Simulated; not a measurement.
# Elastic-constant calculation, with input and output: SrTl

- system: SrTl (Pm-3m, 2 atoms in the cell)
- method: DFT, r2SCAN, PAW with the program's default frozen-core files, scalar-relativistic; elastic constants from stresses of strained cells, no spin polarisation

The structure derives from an entry of the Crystallography Open Database. It belongs to a series of runs on one base structure; here: at 5 GPa, PAW files. Figures and captions count atoms from 1; the log counts them from 0 in places.

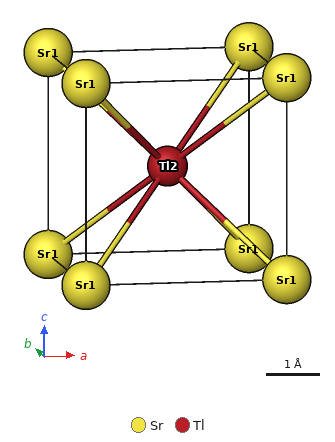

**Figure 1.** The structure as given in the input (ball-and-stick view of the cell of the calculation, seen slightly off an axis; atoms are numbered from 1 in the order of the input). An atom can appear more than once, as a periodic image.

Summary

| quantity | value |
| --- | --- |
| outcome | converged |
| space group (tolerance 0.01 Å) | Pm-3m (221) |
| electrons treated | 23 |
| free energy | −15014.6493 eV |
| Fermi energy | 10.259 eV |
| pressure | 4.96 GPa |
| largest force (length of the vector) | under 0.001 eV/Å |
| hardware | 1 thread of Arm Neoverse V1, 24 GiB of memory available, shared host |
| wall time | 2.8 min |
| peak memory | 0.7 GiB |

Remarks

Spin–orbit coupling is left out, which matters for Tl.

The input
```yaml
crystal:
  lattice:
    - [3.89986951662, 0.0, 0.0]
    - [0.0, 3.89986951662, 0.0]
    - [0.0, 0.0, 3.89986951662]
  atoms:
    - { symbol: Sr, position: [0.0, 0.0, 0.0] }
    - { symbol: Tl, position: [0.5, 0.5, 0.5] }
kpoints:
  mp_grid: { grid: [12, 12, 12] }
scf:
  occupations: { method: fermi_dirac, width: 0.1 }
hamiltonian:
  xc: r2scan
  pseudopotentials: { kind: paw }
elastic:
  mode: relaxed_ion
  stencil: two_point
  amplitude: 0.005
```

Launch command:
```bash
dft run input.yaml --threads 1 --pin off --max-ram 2560MiB --backend cpu --events-out ev --progress --plain --runs-dir out
```

Log
```
Engine: dft, aarch64-unknown-linux-gnu
Pseudopotentials: kind: paw
Pseudopotential: Sr, paw, valence charge 10, recommended cutoff 500 eV (meta_gga), Sr.paw
Pseudopotential: Tl, paw, valence charge 13, recommended cutoff 500 eV (meta_gga), Tl.paw
Functional definition: r2SCAN
  parameter k0 = 0.174
  parameter k1 = 0.065
  parameter a1 = 4.9479
  exchange = r2scan_x(k0 = k0, k1 = k1, a1 = a1)
  correlation = r2scan_c
Crystal: 2 atoms, lattice volume = 59.313 Å³
Basis set: ecut = 500 eV, 1503 PW (Γ), exchange–correlation on 120×120×120 points (64 copies of the dense FFT grid, shifted against one another)
Bands: 16, of which v1, the nominal top of the filled ones, is band 12 counted from 1 (11 counted from 0)
Symmetry: 48 space group operations
Space group: Pm-3m (ITA 221), of the structure as read, at distance tolerance 3.9e-5 Å
k-points: 84 of 1728
Non-local potential: Sr, projectors of the file, l = 0: 3, l = 1: 2, l = 2: 2
Non-local potential: Tl, projectors of the file, l = 0: 2, l = 1: 2, l = 2: 2, l = 3: 1
PAW form: soft (Blöchl's): semilocal exchange-correlation on the pseudo side does not see the compensation charge
PAW frozen core: Sr, regenerated for the run's functional (the file was generated under x = pbe(κ = 0.804, μ = 0.2195149727645171), c = pbe(β = 0.06672455060314922))
PAW frozen core: Tl, regenerated for the run's functional (the file was generated under x = pbe(κ = 0.804, μ = 0.2195149727645171), c = pbe(β = 0.06672455060314922))
PAW one-centre angular grid: Sr, 302 points (default); XC on 160 Gauss nodes
PAW one-centre angular grid: Tl, 590 points (default); XC on 160 Gauss nodes
Initial density: superposition of atomic densities (neutral atoms: chi_scale 0, normalization atom), corrected by the library's trained network
Initial wavefunctions: pseudopotential atomic-orbital guess
Functional: x = r2scan, c = r2scan; τ floored in thin density (d = 2e-4 eV/Å³)
SCF iter   1: F=—  HF=-15014.589127 eV  |F-HF|=—  |Δ(HF+E_count)|=         —  Δρ=7.24e-3  dr2=4.11e-2  dr2_τ=1.76e-2  ethr=1.77e-3  ⟨swp⟩=7.6  Hψ=8873  notcnv=0
preconditioner: auto → Kerker (q_TF=auto, 2.330 Å⁻¹)  [metal: Δε(μ)=0.154 eV  Ē_g=15.215 eV  σ=0.100 eV  W_gap=0.35  n_scr=18 (ndim 8)  ℏωp=22.1 eV  f_vac=0.000  D(μ)=1.02/eV (n_scr^D=6)]
SCF iter   2: F=—  HF=-15014.651529 eV  |F-HF|=—  |Δ(HF+E_count)|=   6.24e-2  Δρ=3.32e-3  dr2=1.27e-2  dr2_τ=6.08e-4  ethr=1.79e-4  ⟨swp⟩=2.3  Hψ=3100  notcnv=0
SCF iter   3: F=—  HF=-15014.649668 eV  |F-HF|=—  |Δ(HF+E_count)|=   1.86e-3  Δρ=1.30e-3  dr2=2.74e-3  dr2_τ=7.01e-5  ethr=5.53e-5  ⟨swp⟩=2.5  Hψ=1974  notcnv=0
SCF iter   4: F=—  HF=-15014.649274 eV  |F-HF|=—  |Δ(HF+E_count)|=   3.94e-4  Δρ=3.86e-4  dr2=8.03e-5  dr2_τ=5.22e-6  ethr=1.19e-5  ⟨swp⟩=2.6  Hψ=2323  notcnv=0
SCF iter   5: F=—  HF=-15014.649281 eV  |F-HF|=—  |Δ(HF+E_count)|=   6.93e-6  Δρ=6.79e-5  dr2=2.10e-6  dr2_τ=5.09e-7  ethr=3.49e-7  ⟨swp⟩=2.1  Hψ=2104  notcnv=0
SCF iter   6: F=—  HF=-15014.649293 eV  |F-HF|=—  |Δ(HF+E_count)|=   1.21e-5  Δρ=1.41e-5  dr2=1.41e-7  dr2_τ=6.48e-9  ethr=9.12e-9  ⟨swp⟩=2.0  Hψ=2284  notcnv=0
SCF iter   7: F=—  HF=-15014.649293 eV  |F-HF|=—  |Δ(HF+E_count)|=   1.87e-7  Δρ=3.65e-6  dr2=8.65e-9  dr2_τ=3.19e-10  ethr=6.13e-10  ⟨swp⟩=2.0  Hψ=2225  notcnv=0
SCF iter   8: F=—  HF=-15014.649293 eV  |F-HF|=—  |Δ(HF+E_count)|=   1.52e-8  Δρ=8.01e-7  dr2=3.15e-10  dr2_τ=1.86e-11  ethr=3.76e-11  ⟨swp⟩=2.0  Hψ=2258  notcnv=0
SCF iter   9: F=—  HF=-15014.649293 eV  |F-HF|=—  |Δ(HF+E_count)|=  6.88e-10  Δρ=1.72e-7  dr2=2.13e-11  dr2_τ=1.17e-12  ethr=1.37e-12  ⟨swp⟩=2.0  Hψ=2297  notcnv=0
SCF iter  10: F=—  HF=-15014.649293 eV  |F-HF|=—  |Δ(HF+E_count)|=  1.82e-11  Δρ=2.37e-8  dr2=2.99e-13  dr2_τ=2.25e-14  ethr=9.28e-14 (applied; sched 1.00e-12)  ⟨swp⟩=2.0  Hψ=2255  notcnv=0
SCF iter  11: F=-15014.649293 eV  HF=-15014.649293 eV  |F-HF|=5.46e-12  |Δ(HF+E_count)|=  9.09e-12  Δρ=5.77e-9  dr2=1.67e-14  dr2_τ=1.88e-15  ethr=1.00e-12  ⟨swp⟩=5.6  Hψ=5078  notcnv=0
SCF 1 converged in 11 iterations: F = -15014.649293 eV  dr2 = 1.67e-14
  greatest PAW one-centre occupation: 0.989 electrons in one spin orbital (limit 2), on the Sr atom at site 0 (counted from 0), in its partial waves of l = 0
Initial density: handed on by an earlier stage of this run
Initial wavefunctions: those handed on with the density
iter 1 solved again at ethr=1.00e-12 eV; its pass at ethr=3.10e-3 eV (dr2=1.15e-13 eV) is discarded
SCF iter   1: F=—  HF=-15014.649293 eV  |F-HF|=—  |Δ(HF+E_count)|=         —  Δρ=5.74e-9  dr2=1.66e-14  dr2_τ=1.71e-15  ethr=1.00e-12  ⟨swp⟩=2.7  Hψ=8892  notcnv=0
preconditioner: auto → Kerker (q_TF=auto, 2.330 Å⁻¹)  [metal: Δε(μ)=0.159 eV  Ē_g=15.084 eV  σ=0.100 eV  W_gap=0.36  n_scr=18 (ndim 8)  ℏωp=22.1 eV  f_vac=0.000  D(μ)=1.00/eV (n_scr^D=6)]
SCF iter   2: F=-15014.649293 eV  HF=-15014.649293 eV  |F-HF|=0.00e0  |Δ(HF+E_count)|=  1.09e-11  Δρ=4.04e-9  dr2=8.60e-15  dr2_τ=2.09e-16  ethr=1.00e-12  ⟨swp⟩=5.7  Hψ=5330  notcnv=0
SCF 2 converged in 2 iterations: F = -15014.649293 eV  dr2 = 8.60e-15
Crystal: 2 atoms, lattice volume = 59.016 Å³
Symmetry: 16 space group operations
k-points: 196 of 1728
iter 1 solved again at ethr=6.93e-7 eV; its pass at ethr=3.10e-3 eV (dr2=1.59e-4 eV) is discarded
SCF iter   1: F=—  HF=-15014.638573 eV  |F-HF|=—  |Δ(HF+E_count)|=         —  Δρ=2.53e-4  dr2=5.95e-5  dr2_τ=4.96e-4  ethr=6.93e-7  ⟨swp⟩=3.2  Hψ=22446  notcnv=0
preconditioner: auto → Kerker (q_TF=auto, 2.332 Å⁻¹)  [metal: Δε(μ)=0.125 eV  Ē_g=15.094 eV  σ=0.100 eV  W_gap=0.29  n_scr=18 (ndim 8)  ℏωp=22.2 eV  f_vac=0.000  D(μ)=1.00/eV (n_scr^D=6)]
SCF iter   2: F=—  HF=-15014.639792 eV  |F-HF|=—  |Δ(HF+E_count)|=   1.22e-3  Δρ=1.73e-4  dr2=3.07e-5  dr2_τ=6.43e-7  ethr=2.59e-7  ⟨swp⟩=2.0  Hψ=5461  notcnv=0
SCF iter   3: F=—  HF=-15014.639786 eV  |F-HF|=—  |Δ(HF+E_count)|=   6.18e-6  Δρ=4.24e-5  dr2=2.05e-6  dr2_τ=2.91e-7  ethr=1.34e-7  ⟨swp⟩=2.9  Hψ=4736  notcnv=0
SCF iter   4: F=—  HF=-15014.639789 eV  |F-HF|=—  |Δ(HF+E_count)|=   2.58e-6  Δρ=1.66e-5  dr2=1.15e-7  dr2_τ=1.48e-8  ethr=8.89e-9  ⟨swp⟩=2.1  Hψ=5044  notcnv=0
SCF iter   5: F=—  HF=-15014.639789 eV  |F-HF|=—  |Δ(HF+E_count)|=   1.12e-7  Δρ=4.98e-6  dr2=1.05e-8  dr2_τ=7.90e-10  ethr=5.00e-10  ⟨swp⟩=2.0  Hψ=5038  notcnv=0
SCF iter   6: F=—  HF=-15014.639789 eV  |F-HF|=—  |Δ(HF+E_count)|=   1.23e-8  Δρ=9.10e-7  dr2=5.73e-10  dr2_τ=3.19e-11  ethr=4.58e-11  ⟨swp⟩=2.0  Hψ=5222  notcnv=0
SCF iter   7: F=—  HF=-15014.639789 eV  |F-HF|=—  |Δ(HF+E_count)|=  5.64e-10  Δρ=3.04e-7  dr2=5.83e-11  dr2_τ=3.43e-12  ethr=2.49e-12  ⟨swp⟩=2.9  Hψ=5499  notcnv=0
SCF iter   8: F=—  HF=-15014.639789 eV  |F-HF|=—  |Δ(HF+E_count)|=  4.55e-11  Δρ=8.66e-8  dr2=4.78e-12  dr2_τ=3.24e-13  ethr=2.53e-13 (applied; sched 1.00e-12)  ⟨swp⟩=2.9  Hψ=5441  notcnv=0
SCF iter   9: F=—  HF=-15014.639789 eV  |F-HF|=—  |Δ(HF+E_count)|=  1.46e-11  Δρ=1.92e-8  dr2=4.07e-13  dr2_τ=4.16e-15  ethr=2.08e-14 (applied; sched 1.00e-12)  ⟨swp⟩=2.0  Hψ=5054  notcnv=0
SCF iter  10: F=-15014.639789 eV  HF=-15014.639789 eV  |F-HF|=9.09e-12  |Δ(HF+E_count)|=  1.82e-12  Δρ=5.25e-9  dr2=2.09e-14  dr2_τ=1.53e-15  ethr=1.00e-12  ⟨swp⟩=5.3  Hψ=12897  notcnv=0
SCF 3 converged in 10 iterations: F = -15014.639789 eV  dr2 = 2.09e-14
Crystal: 2 atoms, lattice volume = 59.610 Å³
Basis set: ecut = 500 eV, 1511 PW (Γ), exchange–correlation on 120×120×120 points (64 copies of the dense FFT grid, shifted against one another)
iter 1 solved again at ethr=3.84e-11 eV; its pass at ethr=3.10e-3 eV (dr2=8.83e-9 eV) is discarded
SCF iter   1: F=—  HF=-15014.658149 eV  |F-HF|=—  |Δ(HF+E_count)|=         —  Δρ=1.07e-5  dr2=8.39e-9  dr2_τ=7.21e-8  ethr=3.84e-11  ⟨swp⟩=3.4  Hψ=22881  notcnv=0
preconditioner: auto → Kerker (q_TF=auto, 2.328 Å⁻¹)  [metal: Δε(μ)=0.127 eV  Ē_g=15.071 eV  σ=0.100 eV  W_gap=0.29  n_scr=18 (ndim 8)  ℏωp=22.0 eV  f_vac=0.000  D(μ)=1.01/eV (n_scr^D=6)]
SCF iter   2: F=—  HF=-15014.658151 eV  |F-HF|=—  |Δ(HF+E_count)|=   1.52e-6  Δρ=5.60e-6  dr2=4.60e-9  dr2_τ=6.11e-9  ethr=3.65e-11  ⟨swp⟩=2.5  Hψ=5590  notcnv=0
SCF iter   3: F=—  HF=-15014.658151 eV  |F-HF|=—  |Δ(HF+E_count)|=   3.08e-7  Δρ=1.93e-6  dr2=1.70e-9  dr2_τ=5.04e-10  ethr=2.00e-11  ⟨swp⟩=2.1  Hψ=4949  notcnv=0
SCF iter   4: F=—  HF=-15014.658151 eV  |F-HF|=—  |Δ(HF+E_count)|=   2.59e-8  Δρ=4.52e-7  dr2=1.08e-10  dr2_τ=2.71e-11  ethr=7.41e-12  ⟨swp⟩=2.2  Hψ=5106  notcnv=0
SCF iter   5: F=—  HF=-15014.658151 eV  |F-HF|=—  |Δ(HF+E_count)|=   1.38e-9  Δρ=1.26e-7  dr2=1.34e-11  dr2_τ=5.86e-13  ethr=4.70e-13 (applied; sched 1.00e-12)  ⟨swp⟩=2.5  Hψ=5042  notcnv=0
SCF iter   6: F=—  HF=-15014.658151 eV  |F-HF|=—  |Δ(HF+E_count)|=  1.82e-11  Δρ=4.41e-8  dr2=1.35e-12  dr2_τ=6.19e-14  ethr=5.82e-14 (applied; sched 1.00e-12)  ⟨swp⟩=2.2  Hψ=5222  notcnv=0
SCF iter   7: F=—  HF=-15014.658151 eV  |F-HF|=—  |Δ(HF+E_count)|=  5.46e-12  Δρ=2.35e-8  dr2=4.02e-13  dr2_τ=2.11e-14  ethr=5.86e-15 (applied; sched 1.00e-12)  ⟨swp⟩=2.3  Hψ=4309  notcnv=0
SCF iter   8: F=-15014.658151 eV  HF=-15014.658151 eV  |F-HF|=0.00e0  |Δ(HF+E_count)|=  1.82e-12  Δρ=8.59e-9  dr2=5.06e-14  dr2_τ=2.74e-15  ethr=1.00e-12  ⟨swp⟩=3.1  Hψ=13170  notcnv=0
SCF 4 converged in 8 iterations: F = -15014.658151 eV  dr2 = 5.06e-14
Symmetry: 8 space group operations
k-points: 301 of 1728
iter 1 solved again at ethr=2.23e-7 eV; its pass at ethr=3.10e-3 eV (dr2=5.14e-5 eV) is discarded
SCF iter   1: F=—  HF=-15014.648722 eV  |F-HF|=—  |Δ(HF+E_count)|=         —  Δρ=1.34e-4  dr2=1.42e-5  dr2_τ=1.68e-4  ethr=2.23e-7  ⟨swp⟩=3.0  Hψ=34576  notcnv=0
preconditioner: auto → Kerker (q_TF=auto, 2.330 Å⁻¹)  [metal: Δε(μ)=0.135 eV  Ē_g=15.084 eV  σ=0.100 eV  W_gap=0.31  n_scr=18 (ndim 8)  ℏωp=22.1 eV  f_vac=0.000  D(μ)=1.00/eV (n_scr^D=6)]
SCF iter   2: F=—  HF=-15014.649093 eV  |F-HF|=—  |Δ(HF+E_count)|=   3.71e-4  Δρ=6.63e-5  dr2=2.19e-6  dr2_τ=9.41e-8  ethr=6.16e-8  ⟨swp⟩=2.0  Hψ=8422  notcnv=0
SCF iter   3: F=—  HF=-15014.649097 eV  |F-HF|=—  |Δ(HF+E_count)|=   3.87e-6  Δρ=3.08e-5  dr2=5.94e-7  dr2_τ=2.07e-8  ethr=9.50e-9  ⟨swp⟩=1.2  Hψ=5001  notcnv=0
SCF iter   4: F=—  HF=-15014.649098 eV  |F-HF|=—  |Δ(HF+E_count)|=   3.61e-7  Δρ=1.12e-5  dr2=8.21e-8  dr2_τ=2.38e-9  ethr=2.58e-9  ⟨swp⟩=2.1  Hψ=8271  notcnv=0
SCF iter   5: F=—  HF=-15014.649098 eV  |F-HF|=—  |Δ(HF+E_count)|=   3.63e-8  Δρ=4.86e-6  dr2=2.19e-8  dr2_τ=5.50e-10  ethr=3.57e-10  ⟨swp⟩=2.0  Hψ=5533  notcnv=0
SCF iter   6: F=—  HF=-15014.649098 eV  |F-HF|=—  |Δ(HF+E_count)|=   1.56e-9  Δρ=3.48e-6  dr2=1.02e-8  dr2_τ=1.50e-10  ethr=9.51e-11  ⟨swp⟩=1.0  Hψ=4816  notcnv=0
SCF iter   7: F=—  HF=-15014.649098 eV  |F-HF|=—  |Δ(HF+E_count)|=   1.65e-9  Δρ=1.42e-6  dr2=1.64e-9  dr2_τ=2.90e-11  ethr=4.44e-11  ⟨swp⟩=1.0  Hψ=4816  notcnv=0
SCF iter   8: F=—  HF=-15014.649098 eV  |F-HF|=—  |Δ(HF+E_count)|=  2.89e-10  Δρ=7.43e-7  dr2=4.32e-10  dr2_τ=7.39e-12  ethr=7.13e-12  ⟨swp⟩=1.0  Hψ=4816  notcnv=0
SCF iter   9: F=—  HF=-15014.649098 eV  |F-HF|=—  |Δ(HF+E_count)|=  7.09e-11  Δρ=3.54e-7  dr2=9.97e-11  dr2_τ=1.65e-12  ethr=1.88e-12  ⟨swp⟩=1.0  Hψ=4816  notcnv=0
SCF iter  10: F=-15014.649098 eV  HF=-15014.649098 eV  |F-HF|=5.46e-12  |Δ(HF+E_count)|=  3.09e-11  Δρ=8.13e-9  dr2=2.43e-14  dr2_τ=5.76e-15  ethr=1.00e-12  ⟨swp⟩=4.9  Hψ=25719  notcnv=0
SCF 5 converged in 10 iterations: F = -15014.649098 eV  dr2 = 2.43e-14
iter 1 solved again at ethr=1.79e-11 eV; its pass at ethr=3.10e-3 eV (dr2=4.11e-9 eV) is discarded
SCF iter   1: F=—  HF=-15014.649097 eV  |F-HF|=—  |Δ(HF+E_count)|=         —  Δρ=5.17e-6  dr2=4.05e-9  dr2_τ=6.92e-9  ethr=1.79e-11  ⟨swp⟩=3.3  Hψ=35082  notcnv=0
preconditioner: auto → Kerker (q_TF=auto, 2.330 Å⁻¹)  [metal: Δε(μ)=0.133 eV  Ē_g=15.084 eV  σ=0.100 eV  W_gap=0.30  n_scr=18 (ndim 8)  ℏωp=22.1 eV  f_vac=0.000  D(μ)=1.00/eV (n_scr^D=6)]
SCF iter   2: F=—  HF=-15014.649098 eV  |F-HF|=—  |Δ(HF+E_count)|=   2.34e-7  Δρ=2.76e-6  dr2=1.74e-9  dr2_τ=1.08e-9  ethr=1.76e-11  ⟨swp⟩=2.0  Hψ=8407  notcnv=0
SCF iter   3: F=—  HF=-15014.649098 eV  |F-HF|=—  |Δ(HF+E_count)|=   6.78e-8  Δρ=5.34e-7  dr2=2.54e-10  dr2_τ=1.73e-11  ethr=7.55e-12  ⟨swp⟩=2.7  Hψ=8081  notcnv=0
SCF iter   4: F=—  HF=-15014.649098 eV  |F-HF|=—  |Δ(HF+E_count)|=  3.93e-10  Δρ=3.57e-7  dr2=4.55e-11  dr2_τ=1.34e-11  ethr=1.11e-12  ⟨swp⟩=2.4  Hψ=6595  notcnv=0
SCF iter   5: F=—  HF=-15014.649098 eV  |F-HF|=—  |Δ(HF+E_count)|=  8.29e-10  Δρ=8.84e-8  dr2=7.85e-12  dr2_τ=5.23e-13  ethr=1.98e-13 (applied; sched 1.00e-12)  ⟨swp⟩=2.5  Hψ=8013  notcnv=0
SCF iter   6: F=—  HF=-15014.649098 eV  |F-HF|=—  |Δ(HF+E_count)|=    0.00e0  Δρ=4.13e-8  dr2=1.91e-12  dr2_τ=6.82e-14  ethr=3.41e-14 (applied; sched 1.00e-12)  ⟨swp⟩=2.2  Hψ=5857  notcnv=0
SCF iter   7: F=-15014.649098 eV  HF=-15014.649098 eV  |F-HF|=1.82e-12  |Δ(HF+E_count)|=  1.82e-12  Δρ=8.26e-9  dr2=7.11e-14  dr2_τ=2.19e-15  ethr=1.00e-12  ⟨swp⟩=3.9  Hψ=21570  notcnv=0
SCF 6 converged in 7 iterations: F = -15014.649098 eV  dr2 = 7.11e-14
SCF converged after 2 iterations
Free energy (F): -15014.649293 eV
Harris-Foulkes:  -15014.649293 eV  (|F-HF|=0.00e0)
Internal energy: -15014.616810 eV  (E = F + TS)
E sigma→0 (E₀):  -15014.633052 eV
Entropy (-TS):   -0.032483 eV (-16.242 meV/atom)
Fermi energy:    10.258644 eV
--- Per-component energies (eV) ---
  E_band       = -86.355813
  E_kinetic    = 583.299167
  E_local      = -1512.391745  (includes V_loc(G=0)·N_el)
  E_nonlocal   = 517.873456
  E_hartree    = 481.009628
  E_xc         = -382.618540
  E_vxc        = -335.656720  (∫ρ·V_xc dr)
  E_paw        = -12908.691817  (= ΣΔE_a)
  E_vpaw       = -323.235333  (= ΣTr[D̂ρ^β])
  E_aug_tail   = 0.000017  (compensation charges beyond the density's cutoff)
  E_vtau       = 21.736091  (kinetic-family band-sum trace: ∫τ·v_τ [+ j·A + Jᵃ·Aᵃ] dr)
  E_ewald      = -1793.990700
  E_core_change = 0.893724  (= ΣΔE_core)
  E_smearing   = -0.032483  (= −TS)
  E_closure    = 0.000000  (closes the sum)
  Σ components = -15014.649293   (vs F -15014.649293, Δ=0.00e0)
--- Forces (eV/Å), atoms counted from 1 ---
  atom   1  Sr    -0.00000000     0.00000000     0.00000000
  atom   2  Tl     0.00000000    -0.00000000    -0.00000000
  max |Σ_I F_I| component: 7.60e-29 eV/Å
--- Stress (GPa, compression-positive) ---
        4.958586       0.000000       0.000000
        0.000000       4.958586       0.000000
        0.000000       0.000000       4.958586
  P = ⅓ Tr σ = 4.9586 GPa (49.586 kbar)
--- Band table (eV; the first three rows and the last of 84) ---
  k-point 0: bands = ["-26.7489", "-8.0873", "-8.0873", "-8.0873", "-1.8956", "-1.8956", "-1.7070", "-1.7070", "-1.7070", "1.5330", "11.7355", "11.7355", "13.5251", "13.5251", "13.5251", "16.0872"]
  k-point 1: bands = ["-26.7477", "-8.1105", "-8.0862", "-8.0862", "-1.8938", "-1.8798", "-1.7088", "-1.7088", "-1.7062", "1.6175", "11.4133", "11.7586", "13.3716", "13.3716", "13.4159", "16.0840"]
  k-point 2: bands = ["-26.7443", "-8.1731", "-8.0832", "-8.0832", "-1.8891", "-1.8369", "-1.7138", "-1.7138", "-1.7039", "1.8638", "10.4750", "11.8243", "13.0226", "13.0226", "13.6080", "16.0753"]
  k-point 83: bands = ["-26.6976", "-8.3156", "-8.3156", "-8.3156", "-1.7738", "-1.7738", "-1.7738", "-1.5229", "-1.5229", "5.4759", "8.4015", "8.4015", "8.4015", "15.6149", "15.6149", "15.6149"]
--- Elastic constants: 2 strain directions × 2 members + reference (group order 48) ---
  dense FFT box of the reference and of every strained cell: 30×30×30
  strains applied: 11, 23; error gains: componentwise 1.00 (the most a stress slope's error grows in a printed constant), spectral 1.73 (1 for all six strains in a standard setting)
  C = ∂σ_k/∂η_j (tension-positive GPa; Voigt order 11 22 33 23 13 12):
        70.090     42.117     42.117     -0.000     -0.000     -0.000
        42.117     70.090     42.117     -0.000     -0.000     -0.000
        42.117     42.117     70.090     -0.000     -0.000     -0.000
         0.000     -0.000     -0.000     40.139      0.000      0.000
        -0.000     -0.000      0.000      0.000     40.139      0.000
        -0.000     -0.000      0.000      0.000      0.000     40.139
  reference stress σ⁰ (GPa):     -4.959     -4.959     -4.959      0.000     -0.000     -0.000
  C* (energy form; C + prestress term) asymmetry max|C*_kj − C*_jk| = 2.132e-14 GPa — a small one proves nothing (zero by symmetry where the batch's group is 432, −43m or m−3m); a large one is finite-difference/SCF noise where every solve meets its electron count
  moduli (Voigt/Reuss/Hill, GPa): K = 51.44/51.44/51.44   G = 29.68/22.96/26.32   E = 67.46   ν = 0.281
  mechanically stable: yes (min eigenvalue of sym C = 27.97 GPa)
  strain η (Voigt 11):  stress-route row diagonal C_11 = 70.09 GPa, energy-path curvature d²(F+E_count+ΔE)/dδ²/Ω₀ = 70.10 GPa
         δ    σ_11 (GPa)             F (eV)   n_scf  n_hpsi   n_pw
    -5.000e-3      -5.3139      -15014.6397887      10   80148   1515   relax 0 steps, max|allowed force component| 3.35e-30 eV/Å
     5.000e-3      -4.6130      -15014.6581510       8   69581   1532   relax 0 steps, max|allowed force component| 3.06e-30 eV/Å
  strain η (Voigt 23):  stress-route row diagonal C_44 = 40.14 GPa, energy-path curvature d²(F+E_count+ΔE)/dδ²/Ω₀ = 42.62 GPa
         δ    σ_23 (GPa)             F (eV)   n_scf  n_hpsi   n_pw
    -5.000e-3      -0.2007      -15014.6490976      10  111876   1519   relax 0 steps, max|allowed force component| 3.75e-29 eV/Å
     5.000e-3       0.2007      -15014.6490976       7   98689   1519   relax 0 steps, max|allowed force component| 5.05e-29 eV/Å
```

File elastic.tsv
```
# convention: tension-positive GPa; Voigt order 11 22 33 23 13 12; engineering shear strains; stresses and constants hold the Pulay correction, whose part of sigma0, of c and of each member's stress the lines and columns named pulay_correction_..._gpa give (of
# sigma0_gpa = -4.9585855240e0 -4.9585855240e0 -4.9585855240e0 0.0000000000e0 -0.0000000000e0 -4.6322223661e-17
# pulay_correction_sigma0_gpa = -1.0661602221e-2 -1.0661602221e-2 -1.0661602221e-2 -0.0000000000e0 -0.0000000000e0 -0.0000000000e0
# c_energy_asymmetry_gpa = 2.1316282073e-14
# group_order = 48
# error_gain_componentwise = 1.0000000000e0	error_gain_spectral = 1.7320508076e0
# k_voigt_gpa = 5.1441117572e1	k_reuss_gpa = 5.1441117572e1	k_hill_gpa = 5.1441117572e1
# g_voigt_gpa = 2.9678106307e1	g_reuss_gpa = 2.2963914063e1	g_hill_gpa = 2.6321010185e1
# youngs_gpa = 6.7457624585e1	poisson = 2.8144064590e-1
# min_eigenvalue_gpa = 2.7973458974e1	stable = true
# k	c_k1_gpa	c_k2_gpa	c_k3_gpa	c_k4_gpa	c_k5_gpa	c_k6_gpa	c_energy_k1_gpa	c_energy_k2_gpa	c_energy_k3_gpa	c_energy_k4_gpa	c_energy_k5_gpa	c_energy_k6_gpa	pulay_correction_c_k1_gpa	pulay_correction_c_k2_gpa	pulay_correction_c_k3_gpa	pulay_correction_c_k4_gpa	pu
```
